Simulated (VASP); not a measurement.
# EuTiO₃: zone-centre modes as displacements

EuTiO₃ in the cubic space group Pm3̄m. The arrows show how the atoms move in three of the vibrations at the zone centre; half a period later all arrows turn round. Modes computed with PBE+U in VASP, at the computed lattice constants.

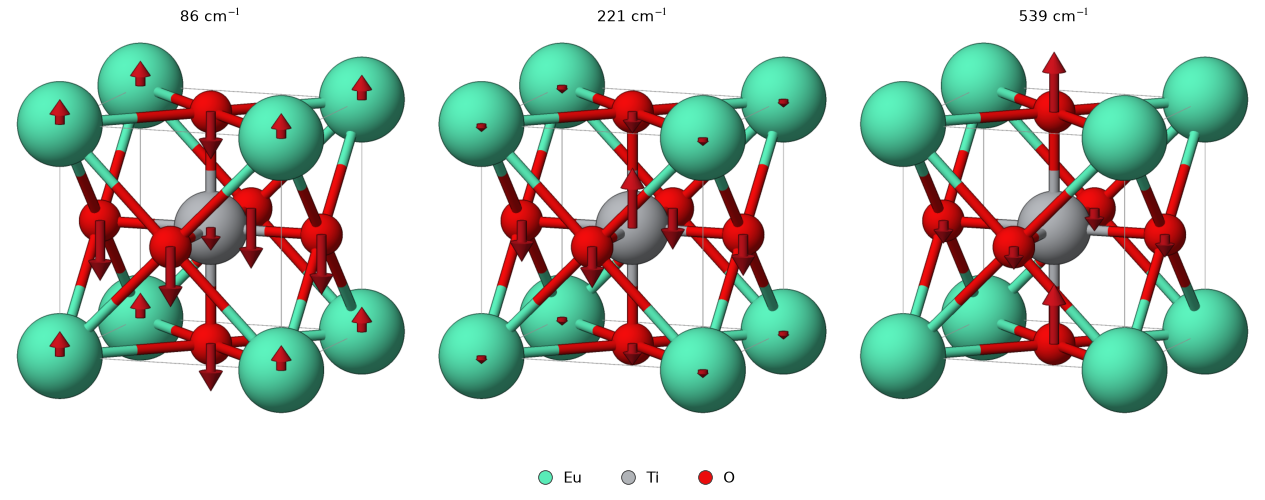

- The mode at 86 cm⁻¹ is threefold, so the motion can also point elsewhere; in it O has 56 % of the kinetic energy.
- The mode at 221 cm⁻¹ is threefold, so the motion can also point elsewhere; in it Ti has 71 % of the kinetic energy.
- The mode at 539 cm⁻¹ is threefold, so the motion can also point elsewhere; in it O has 99 % of the kinetic energy.

The run is spin-polarised.

Measured cost: 3.6 min on 8 MPI ranks of Intel Xeon 6975P-C (Granite Rapids), shared host (VASP, finite displacements, PBE+U, spin-polarised, EuTiO3, 5 atoms, k-mesh 6×6×6, cutoff 520 eV).
